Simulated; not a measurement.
# SiPN (singlet): one geometry, many settings at a displaced geometry (v2)

Aim: run SiPN (singlet) at one geometry under a spread of methods and options, and see what each costs and gives.

Program: an electronic-structure code, Gaussian basis. Level of theory: the settings change from run to run. These are calculated values, not measurements.

16 further runs of the same task are left out: 10 that didn't finish, 6 set aside as unsound or not needed.

## Step 1: What is computed

The geometry is a PBE0/def2-TZVP stationary point (not a proven minimum) with its atoms shifted at random (size 0.100 Å).

3 atoms, charge 0, spin multiplicity 1.

Atoms are counted from 1 here; the program's logs count them from 0.

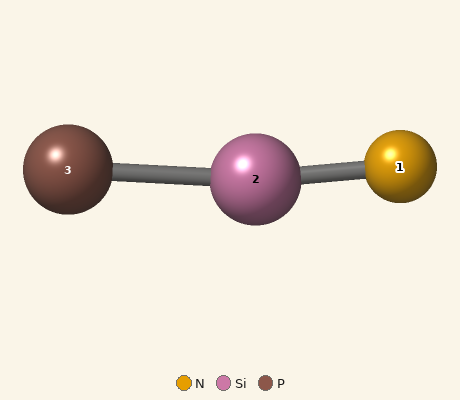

The geometry (nitrogen amber, silicon pink, phosphorus brown); atoms are numbered from 1 in the order of the file.

## Step 2: CASSCF(2,7)/cc-pVDZ

Input file in.yaml:

```yaml
crystal:
  periodic: [false, false, false]
  atoms:
    - {symbol: N, position_ang: [0.084376, 0.005225, 1.754598]}
    - {symbol: Si, position_ang: [-0.080498, 0.013599, 0.157891]}
    - {symbol: P, position_ang: [-0.003878, -0.018825, -1.912489]}
basis:
  gaussian: {orbitals: cc-pVDZ}
correlation: {active_space: {window: {electrons: 2, orbitals: 7}}}
```

On the command line:

```
dft run in.yaml --threads 1 --pin off --events-out ev --progress --plain --max-ram 2393MiB
```

What it wrote:

```text
Functional definition: HF
  name "HF"
  cite "Fock, Z. Phys. 61, 126 (1930) doi:10.1007/BF01340294"
  parent pbe
  exchange = exact_x
  correlation = 0
513 factors; integrals over basis functions are off by at most 6.9e-4 eV
mean field evaluation 1: about -18601.1775 eV, gradient 5.2e1 eV
mean field evaluation 2: about -18601.3940 eV, gradient 5.2e1 eV
mean field evaluation 4: about -18609.3977 eV, gradient 7.0e0 eV
mean field evaluation 8: about -18610.0911 eV, gradient 8.4e-1 eV
mean field evaluation 16: about -18610.1323 eV, gradient 2.5e-6 eV
mean field evaluation 32: about -18610.1112 eV, gradient 3.7e-1 eV
mean field evaluation 64: about -18610.1119 eV, gradient 2.6e-6 eV
mean field evaluation 96: about -18610.1263 eV, gradient 6.1e-2 eV
mean field evaluation 128: about -18610.1323 eV, gradient 1.5e-2 eV
mean field evaluation 160: about -18610.1119 eV, gradient 8.4e-3 eV
mean field evaluation 192: about -18610.1036 eV, gradient 1.2e0 eV
mean field evaluation 224: about -18610.1119 eV, gradient 3.4e-6 eV
mean field -18610.13234528 eV, -683.9097492884 hartree, gradient 2.7e-6 eV, S^2 0.000000; 9 other end points of the search recorded, 0 dependent functions left out
reference -18610.13234528 eV, -683.9097492884 hartree; 18, 18 occupied and 32, 32 virtual orbitals, 513 factors
state -18611.75057371 eV, -683.9692180863 hartree
Total energy: -18611.75057371 eV, -683.9692180863 hartree
```

Run time: 10 s. Hardware: 1 thread of Arm Neoverse V2, shared host.

From the report: 49 determinants; active occupations 1.57, 0.42, 0.00, 0.00, 0.00, 0.00, 0.00.

## Step 3: BCCD on RHF/6-31++G**

Edit in.yaml of step 2 so:

```diff
@@ -7,3 +7,4 @@
 basis:
-  gaussian: {orbitals: cc-pVDZ}
-correlation: {active_space: {window: {electrons: 2, orbitals: 7}}}
+  gaussian: {orbitals: "6-31++G**"}
+magnetization: {spin_polarized: false}
+correlation: {method: bccd, electrons: valence, diis_vectors: 12}
```

The command is unchanged.

What it wrote (excerpt; [...] marks lines left out):

```text
Functional definition: HF
  name "HF"
  cite "Fock, Z. Phys. 61, 126 (1930) doi:10.1007/BF01340294"
  parent pbe
[...]
558 factors; integrals over basis functions are off by at most 1.2e-3 eV
[...]
mean field -18609.12185522 eV, -683.8726144635 hartree, gradient 2.4e-6 eV, S^2 0.000000; 10 other end points of the search recorded, 0 dependent functions left out; unrestricted orbitals would lower it
[...]
determinant -18609.12185522 eV, -683.8726144635 hartree, with singles and doubles -18619.64173045 eV, -684.2592127477 hartree
determinant -18609.10636336 eV, -683.8720451481 hartree, with singles and doubles -18619.63937715 eV, -684.2591262656 hartree
determinant -18609.12185522 eV, -683.8726144635 hartree, with singles and doubles -18619.64301464 eV, -684.2592599406 hartree
determinant -18609.12185522 eV, -683.8726144635 hartree, with singles and doubles -18619.65212047 eV, -684.2595945738 hartree
determinant -18609.10636336 eV, -683.8720451481 hartree, with singles and doubles -18619.64724274 eV, -684.2594153204 hartree
unrestricted determinant -18610.98049141 eV, -683.9409180836 hartree, S^2 1.5066
11 core orbitals not correlated: weight in the atoms' cores, before any rotation towards them, 1.000 or more for the frozen orbitals, at most 0.000 for the correlated occupied ones
reference -18609.12185522 eV, -683.8726144635 hartree; 7, 7 occupied and 47, 47 virtual orbitals, 558 factors
second order -9.71231621 eV of doubles, -0.00000000 eV of singles
cycle   1  -10.13714544 eV  change    3.9e-1 eV  update   6.7e-2
[...]
cycle  14  -10.37875700 eV  change   -5.6e-6 eV  update   1.4e-5
WARN: the results are in doubt because among natural orbitals full CI differs from the method by -0.407 eV
Total energy: -18619.50061222 eV, -684.2540267484 hartree
In doubt: among natural orbitals full CI differs from the method by -0.407 eV
```

Run time: 21 s. Hardware: 1 thread of Arm Neoverse V2, shared host.

From the report: correlation -10.3788 eV; largest double amplitude 0.20. The program marks this result as in doubt; its last lines say why.

## Step 4: MP2 on RHF/cc-pVDZ

Edit in.yaml of step 3 so:

```diff
@@ -7,4 +7,7 @@
 basis:
-  gaussian: {orbitals: "6-31++G**"}
+  gaussian: {orbitals: cc-pVDZ, point_charges: [{charge: 0.50, position_ang: [2.645, 0.446, 0.734]}]}
 magnetization: {spin_polarized: false}
-correlation: {method: bccd, electrons: valence, diis_vectors: 12}
+correlation: {method: mp2, electrons: outside_noble_gas}
+accuracy: high
+scf: {lower_state_search: off}
+output: {forces: true}
```

Launched as before.

What it wrote (excerpt; [...] marks lines left out):

```text
Functional definition: HF
  name "HF"
  cite "Fock, Z. Phys. 61, 126 (1930) doi:10.1007/BF01340294"
  parent pbe
[...]
992 factors; integrals over basis functions are off by at most 3.7e-9 eV
[...]
mean field -18610.24674072 eV, -683.9139532433 hartree, gradient 3.8e-8 eV, S^2 0.000000; 0 other end points of the search recorded, 0 dependent functions left out; unrestricted orbitals would lower it
11 core orbitals not correlated: weight in the atoms' cores, before any rotation towards them, 1.000 or more for the frozen orbitals, at most 0.000 for the correlated occupied ones
reference -18610.24674072 eV, -683.9139532433 hartree; 7, 7 occupied and 32, 32 virtual orbitals, 992 factors
second order -9.77328505 eV of doubles, -0.00000000 eV of singles
[...]
Total energy: -18620.02002577 eV, -684.2731148442 hartree
Atom 0 at     0.084376     0.005225     1.754598 Å, force     0.841948     0.114438    -1.073911 eV/Å
Atom 1 at    -0.080498     0.013599     0.157891 Å, force    -1.079200    -0.067437     2.388040 eV/Å
Atom 2 at    -0.003878    -0.018825    -1.912489 Å, force     0.241066    -0.035002    -1.737249 eV/Å
Dipole moment:    -0.253975     0.248786    -1.065370 e Å
Checks for a lower state left out: starts, cluster_reference, orbital_swaps, neighbouring_geometries, increment
```

It took 2.7 s on 1 thread of Arm Neoverse V2, shared host.

## Step 5: BCCD(T) on RHF/def2-SVPD

Input file in.yaml:

```yaml
crystal:
  periodic: [false, false, false]
  atoms:
    - {symbol: N, position_ang: [0.084376, 0.005225, 1.754598]}
    - {symbol: Si, position_ang: [-0.080498, 0.013599, 0.157891]}
    - {symbol: P, position_ang: [-0.003878, -0.018825, -1.912489]}
basis:
  gaussian: {orbitals: def2-SVPD, fitting: {mean_field: def2-universal-jkfit}, point_charges: [{charge: -1.00, position_ang: [2.893, 0.813, 0.436]}]}
magnetization: {spin_polarized: false}
hamiltonian: {pseudopotentials: {relativity: none}}
correlation: {method: bccd_t, electrons: outside_noble_gas}
scf: {omitted_lower_state_checks: [cluster_reference]}
```

The command is unchanged.

What it wrote (excerpt; [...] marks lines left out):

```text
Functional definition: HF
  name "HF"
  cite "Fock, Z. Phys. 61, 126 (1930) doi:10.1007/BF01340294"
  parent pbe
[...]
333 factors; integrals over basis functions are off by at most 2.3e-1 eV
[...]
mean field -18604.13412723 eV, -683.6893188405 hartree, gradient 8.5e-7 eV, S^2 0.000000; 7 other end points of the search recorded, 0 dependent functions left out; unrestricted orbitals would lower it
11 core orbitals not correlated: weight in the atoms' cores, before any rotation towards them, 1.000 or more for the frozen orbitals, at most 0.000 for the correlated occupied ones
reference -18604.13412723 eV, -683.6893188405 hartree; 7, 7 occupied and 50, 50 virtual orbitals, 333 factors
second order -10.17333358 eV of doubles, -0.00000000 eV of singles
cycle   1  -10.16993622 eV  change   -2.6e-1 eV  update   2.0e-1
[...]
cycle  26  -10.95728208 eV  change    5.2e-6 eV  update   7.5e-6
perturbative correction -1.11922145 eV, -0.0411306297 hartree
WARN: the results are in doubt because among natural orbitals full CI differs from the method by -0.161 eV
Total energy: -18616.21063076 eV, -684.1331221595 hartree
In doubt: among natural orbitals full CI differs from the method by -0.161 eV
Checks for a lower state left out: cluster_reference
```

Wall time 3.3 s (1 thread of Arm Neoverse V2, shared host).

From the report: correlation -12.0765 eV; largest double amplitude 0.25. The program marks this result as in doubt; its last lines say why.

## Step 6: CISD/cc-pVDZ

Input file in.yaml:

```yaml
crystal:
  periodic: [false, false, false]
  atoms:
    - {symbol: N, position_ang: [0.084376, 0.005225, 1.754598]}
    - {symbol: Si, position_ang: [-0.080498, 0.013599, 0.157891]}
    - {symbol: P, position_ang: [-0.003878, -0.018825, -1.912489]}
basis:
  gaussian: {orbitals: cc-pVDZ}
correlation: {active_space: {ras: {orbitals: [7, 0, 32], electrons: 14, max_holes: 2, max_particles: 2}, fixed_orbitals: true}}
accuracy: high
output: {forces: true}
```

The command is unchanged.

What it wrote (excerpt; [...] marks lines left out):

```text
Functional definition: HF
  name "HF"
  cite "Fock, Z. Phys. 61, 126 (1930) doi:10.1007/BF01340294"
  parent pbe
[...]
992 factors; integrals over basis functions are off by at most 3.4e-9 eV
[...]
mean field -18610.13243621 eV, -683.9097526297 hartree, gradient 3.2e-8 eV, S^2 0.000000; 9 other end points of the search recorded, 0 dependent functions left out
reference -18610.13243621 eV, -683.9097526297 hartree; 18, 18 occupied and 32, 32 virtual orbitals, 992 factors
state -18619.19914337 eV, -684.2429479723 hartree
[...]
Total energy: -18619.19914337 eV, -684.2429479723 hartree
Atom 0 at     0.084376     0.005225     1.754598 Å, force    -0.060621     0.010019     0.096951 eV/Å
Atom 1 at    -0.080498     0.013599     0.157891 Å, force     0.103692    -0.013313     0.211105 eV/Å
Atom 2 at    -0.003878    -0.018825    -1.912489 Å, force    -0.043072     0.003294    -0.308056 eV/Å
Dipole moment:    -0.082262     0.005656    -0.650974 e Å
```

It took 6 s on 1 thread of Arm Neoverse V2, shared host.

From the report: 36,469 determinants.

## Step 7: CISD/6-31G

Input file in.yaml:

```yaml
crystal:
  periodic: [false, false, false]
  atoms:
    - {symbol: N, position_ang: [0.084376, 0.005225, 1.754598]}
    - {symbol: Si, position_ang: [-0.080498, 0.013599, 0.157891]}
    - {symbol: P, position_ang: [-0.003878, -0.018825, -1.912489]}
basis:
  gaussian: {orbitals: 6-31G}
correlation: {active_space: {ras: {orbitals: [7, 0, 17], electrons: 14, max_holes: 2, max_particles: 2}, fixed_orbitals: true}}
```

The command is unchanged.

What it wrote (excerpt; [...] marks lines left out):

```text
Functional definition: HF
  name "HF"
  cite "Fock, Z. Phys. 61, 126 (1930) doi:10.1007/BF01340294"
  parent pbe
[...]
412 factors; integrals over basis functions are off by at most 8.6e-5 eV
[...]
mean field -18606.90006385 eV, -683.7909651366 hartree, gradient 2.7e-6 eV, S^2 0.000000; 11 other end points of the search recorded, 0 dependent functions left out
reference -18606.90006385 eV, -683.7909651366 hartree; 18, 18 occupied and 17, 17 virtual orbitals, 412 factors
state -18612.86797539 eV, -684.0102818406 hartree
Total energy: -18612.86797539 eV, -684.0102818406 hartree
```

It took 1.4 s on 1 thread of Arm Neoverse V2, shared host.

From the report: 10,480 determinants.

## Step 8: HF/def2-mTZVP

Input file in.yaml:

```yaml
crystal:
  periodic: [false, false, false]
  atoms:
    - {symbol: N, position_ang: [0.084376, 0.005225, 1.754598]}
    - {symbol: Si, position_ang: [-0.080498, 0.013599, 0.157891]}
    - {symbol: P, position_ang: [-0.003878, -0.018825, -1.912489]}
basis:
  gaussian: {orbitals: def2-mTZVP}
magnetization: {spin_polarized: false}
hamiltonian: {xc: hf, pseudopotentials: {relativity: none}}
accuracy: high
scf: {lower_state_search: off}
output: {forces: true, orbitals: {seedname: orbitals}}
```

Same command.

What it wrote (excerpt; [...] marks lines left out):

```text
Functional definition: HF
  name "HF"
  cite "Fock, Z. Phys. 61, 126 (1930) doi:10.1007/BF01340294"
  parent pbe
[...]
1009 factors; integrals over basis functions are off by at most 3.9e-9 eV
[...]
mean field -18610.48946828 eV, -683.9228733166 hartree, gradient 9.4e-8 eV, S^2 0.000000; 0 other end points of the search recorded, 0 dependent functions left out
[...]
reference -18610.48946828 eV, -683.9228733166 hartree; 18, 18 occupied and 45, 45 virtual orbitals, 1009 factors
Total energy: -18610.48946828 eV, -683.9228733166 hartree
Atom 0 at     0.084376     0.005225     1.754598 Å, force    -0.013836    -0.003185    -0.517246 eV/Å
Atom 1 at    -0.080498     0.013599     0.157891 Å, force     0.009474    -0.003335    -0.189585 eV/Å
Atom 2 at    -0.003878    -0.018825    -1.912489 Å, force     0.004362     0.006521     0.706831 eV/Å
Dipole moment:    -0.038118    -0.000178    -0.577571 e Å
Checks for a lower state left out: stability, starts, cluster_reference, orbital_swaps, neighbouring_geometries, increment
```

It took 1.1 s on 1 thread of Arm Neoverse V2, shared host.

## Step 9: MRCISD+Q(relaxed)(8,7)/STO-3G

Input file in.yaml:

```yaml
crystal:
  periodic: [false, false, false]
  atoms:
    - {symbol: N, position_ang: [0.084376, 0.005225, 1.754598]}
    - {symbol: Si, position_ang: [-0.080498, 0.013599, 0.157891]}
    - {symbol: P, position_ang: [-0.003878, -0.018825, -1.912489]}
basis:
  gaussian: {orbitals: STO-3G}
correlation: {method: fic_mrcisd_q_relaxed, electrons: outside_noble_gas, active_space: {window: {electrons: 8, orbitals: 7}}}
scf: {lower_state_search: full}
```

Same command.

What it wrote (excerpt; [...] marks lines left out):

```text
Functional definition: HF
  name "HF"
  cite "Fock, Z. Phys. 61, 126 (1930) doi:10.1007/BF01340294"
  parent pbe
[...]
255 factors; integrals over basis functions are off by at most 3.4e-5 eV
[...]
mean field -18394.87475203 eV, -675.9991786430 hartree, gradient 2.4e-6 eV, S^2 0.000000; 9 other end points of the search recorded, 0 dependent functions left out; unrestricted orbitals would lower it
reference -18394.87475203 eV, -675.9991786430 hartree; 18, 18 occupied and 5, 5 virtual orbitals, 255 factors
state -18399.36718104 eV, -676.1642723643 hartree
contracted CI cycle   1: correlation -0.00000000 eV, -0.0000000000 hartree, residual 6.71e0 eV
contracted CI cycle   2: correlation -1.27749300 eV, -0.0469470017 hartree, residual 2.39e0 eV
contracted CI cycle   3: correlation -1.50397156 eV, -0.0552699353 hartree, residual 1.29e0 eV
contracted CI cycle   4: correlation -1.56290320 eV, -0.0574356331 hartree, residual 1.14e0 eV
[...]
contracted CI cycle  11: correlation -2.25927761 eV, -0.0830269207 hartree, residual 1.81e-2 eV
contracted CI cycle  12: correlation -2.25928758 eV, -0.0830272871 hartree, residual 9.67e-3 eV
contracted CI cycle  13: correlation -2.25929039 eV, -0.0830273904 hartree, residual 5.57e-3 eV
contracted CI cycle  14: correlation -2.25929136 eV, -0.0830274260 hartree, residual 3.12e-3 eV
contracted CI cycle  15: correlation -2.25929166 eV, -0.0830274372 hartree, residual 1.79e-3 eV
state -18398.94972961 eV, -676.1489313072 hartree; corrected -18401.40352326 eV, -676.2391065606 hartree
state -18398.94972961 eV, -676.1489313072 hartree; corrected -18401.40352326 eV, -676.2391065606 hartree
the orbitals are reached from a further start. From the first start the search ends at -18399.36699336 eV, -676.1642654672 hartree
WARN: the results are in doubt because another end's mean lies 0.417 eV lower, and its corrected mean 0.056 eV higher
Total energy: -18401.40352326 eV, -676.2391065606 hartree
In doubt: another end's mean lies 0.417 eV lower, and its corrected mean 0.056 eV higher
```

It took 8.5 s on 1 thread of Arm Neoverse V2, shared host.

From the report: 617 determinants; active occupations 1.99, 1.84, 1.84, 1.05, 0.99, 0.15, 0.14. The program marks this result as in doubt; its last lines say why.

## Step 10: MP2 on UHF/cc-pVDZ

Input file in.yaml:

```yaml
crystal:
  periodic: [false, false, false]
  atoms:
    - {symbol: N, position_ang: [0.084376, 0.005225, 1.754598]}
    - {symbol: Si, position_ang: [-0.080498, 0.013599, 0.157891]}
    - {symbol: P, position_ang: [-0.003878, -0.018825, -1.912489]}
basis:
  gaussian: {orbitals: cc-pVDZ}
magnetization: {spin_polarized: true, initial_magnetization: 0}
correlation: {method: mp2, electrons: valence}
```

Launched as before.

What it wrote (excerpt; [...] marks lines left out):

```text
Functional definition: HF
  name "HF"
  cite "Fock, Z. Phys. 61, 126 (1930) doi:10.1007/BF01340294"
  parent pbe
[...]
513 factors; integrals over basis functions are off by at most 6.9e-4 eV
[...]
mean field -18612.01090132 eV, -683.9787849493 hartree, gradient 9.4e-10 eV, S^2 1.416477; 24 other end points of the search recorded, 0 dependent functions left out
11 core orbitals not correlated: weight in the atoms' cores, before any rotation towards them, 1.000 or more for the frozen orbitals, at most 0.000 for the correlated occupied ones
reference -18612.01090132 eV, -683.9787849493 hartree; 7, 7 occupied and 32, 32 virtual orbitals, 513 factors
second order -7.92515560 eV of doubles, -0.00000000 eV of singles
Total energy: -18619.93605691 eV, -684.2700290455 hartree
```

Wall time 9 s (1 thread of Arm Neoverse V2, shared host).

From the report: ⟨S²⟩ of the determinant 1.416 (pure singlet: 0.00). The determinant is far from a pure spin state, so its energy mixes those of several spin states (harmless only where they are near-degenerate, as at dissociation).

## Step 11: All runs side by side

 † marks a result that the program doubts.

```
                                             level         correlated  functions  energy (eV)   time
                               CASSCF(2,7)/cc-pVDZ                            50  -18611.7506   10 s
                           BCCD on RHF/6-31++G** †            valence         65  -18619.5006   21 s
        MP2 on RHF/cc-pVDZ (beside a point charge)  outside noble gas         50  -18620.0200  2.7 s
BCCD(T) on RHF/def2-SVPD (beside a point charge) †  outside noble gas         68  -18616.2106  3.3 s
                                      CISD/cc-pVDZ  outside noble gas         50  -18619.1991    6 s
                                        CISD/6-31G            valence         35  -18612.8680  1.4 s
                                     HF/def2-mTZVP                            63  -18610.4895  1.1 s
                   MRCISD+Q(relaxed)(8,7)/STO-3G †  outside noble gas         23  -18401.4035  8.5 s
                                MP2 on UHF/cc-pVDZ            valence         50  -18619.9361    9 s
```

## Step 12: Summary of results

| quantity | value |
| --- | --- |
| runs | 9 |
| quickest | HF/def2-mTZVP, 1.1 s |
| slowest | BCCD on RHF/6-31++G** †, 21 s |

In words: Total energies in different bases, with other cores or another treatment of relativity can't be set against each other. BCCD on RHF/6-31++G** † took 20 times as long as HF/def2-mTZVP; the jobs differ in more than the method.
